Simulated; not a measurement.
## Electronic structure of K2BrCl in real space

```yaml
crystal:
  lattice:
    - [0.00000, 7.80744, 0.00000]
    - [-4.50763, 0.00000, 0.00000]
    - [0.00000, -2.60248, 7.37737]
  atoms:
    - { symbol: K, position: [0.74613, 0.97086, 0.23838] }
    - { symbol: K, position: [0.24613, 0.47086, 0.23838] }
    - { symbol: K, position: [0.25387, 0.97086, 0.76162] }
    - { symbol: K, position: [0.75387, 0.47086, 0.76162] }
    - { symbol: Br, position: [0.00000, 0.56440, 0.50000] }
    - { symbol: Br, position: [0.50000, 0.06440, 0.50000] }
    - { symbol: Cl, position: [0.00000, 0.91910, 0.00000] }
    - { symbol: Cl, position: [0.50000, 0.41910, 0.00000] }
```

Space group C2; a structure from a database of computed crystals, not necessarily the ambient phase; changed on purpose from its base cell (mode 4 frozen in at -0.374 Å, equal normal strain along x, y and z -0.0250); not relaxed (largest force 0.8 eV/Å); computed pressure about 2 GPa in this cell.

The calculation used DFT PBE, scalar-relativistic, plane waves, PAW.

In a PAW calculation such maps are meaningful between the atoms, not at the nuclei.

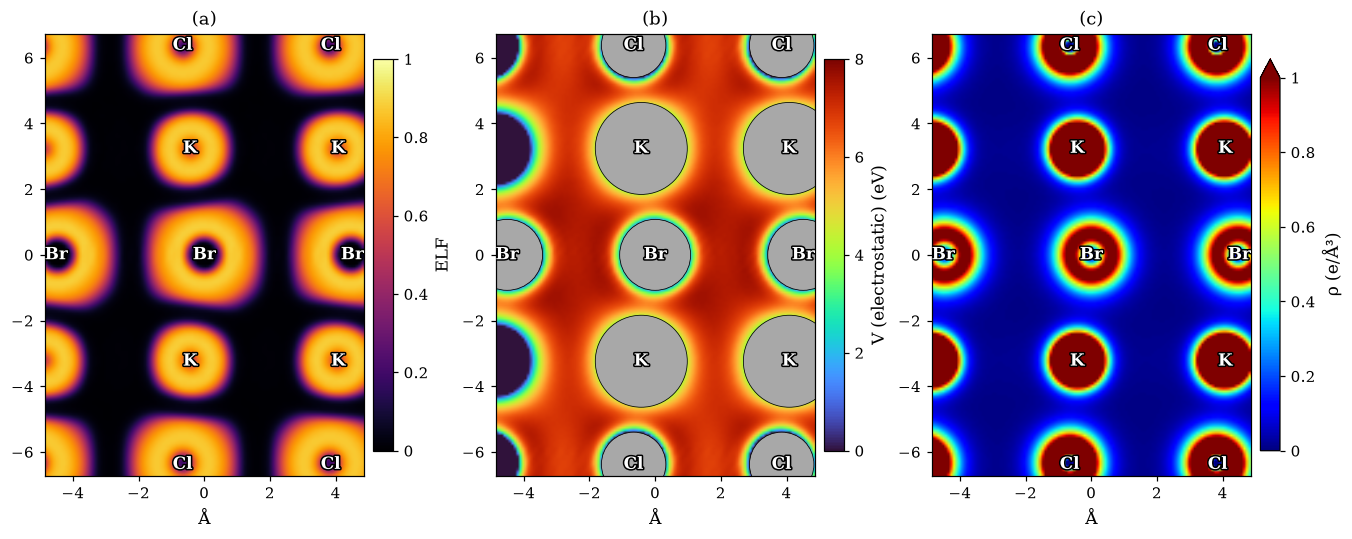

Figure 1. (a) ELF; (b) electrostatic potential energy of an electron; (c) valence pseudo-density on the (101) plane of the conventional cell. Grey discs cover the atomic cores in the potential map.

**Read the bonding off the picture.**

The section cuts through K, Br and Cl sites. K–Cl (3.15 Å): the density is about 0.09 e/Å³ at the midpoint; the ELF is about 0.05 at the midpoint; an ionic contact with no shared pair. K–Br (3.27 Å): ρ is about 0.09 e/Å³ halfway; the ELF is about 0.10 at the midpoint (an ionic contact with no shared pair). Between the atoms the lowest density in this plane is 0.005 e/Å³. The features right at K lie inside the PAW spheres, where the map follows smoothed inner orbitals and isn't to be read closely. Outside the cores the potential energy rises away from the atoms and is highest about 1.9 Å from the nearest atoms; its zero is arbitrary.

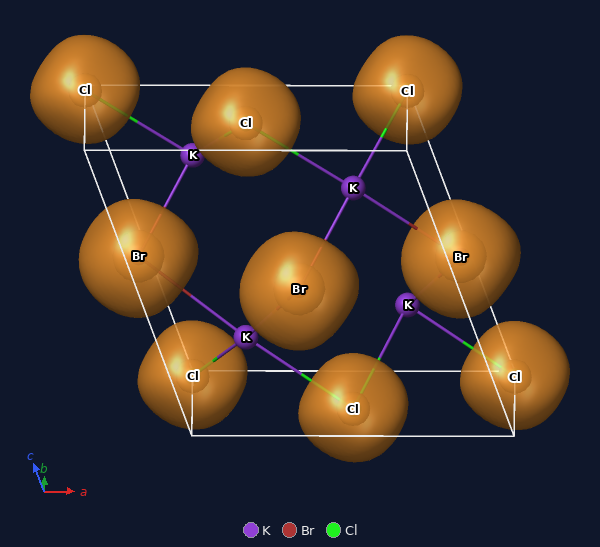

Figure 2. Isosurface of the electron localisation function at 0.7 (orange), seen at an oblique angle. Core shells and regions of very low density are left out. Sticks mark near contacts.

**Identify the bonds, lone pairs and shells in this picture.**

At this value the surface marks out two regions wrapped around Br (the valence shell of each) and two regions wrapped around Cl (the valence shell of each), counted in one cell of 8 atoms. Any copies at cell faces, edges or corners count once. Profiles from the grid: K–Br (2.96 Å): the ELF is about 0.15 at the midpoint: an ionic contact with no shared pair. K–Cl (2.98 Å): the ELF peaks at about 0.85 in the valence shell of Cl, 0.8 Å from its nucleus, and drops to about 0.05 between the two atoms (a largely ionic contact).

**Metal or insulator at this level of theory?**

It is gapped, with a Kohn–Sham gap of 4.6 eV on the k-point mesh, an upper bound to the gap of this method.

Run time: the PBE single point behind this (4 atoms in its input) took 23 s on one thread of Arm Neoverse V1, with a peak memory of 0.41 GiB. Command: `dft run input.yaml --threads 1 --pin off --max-ram 2048MiB --backend cpu --events-out ev --progress --plain --runs-dir out`. The host was shared, so the time is rough. The program was a development build.
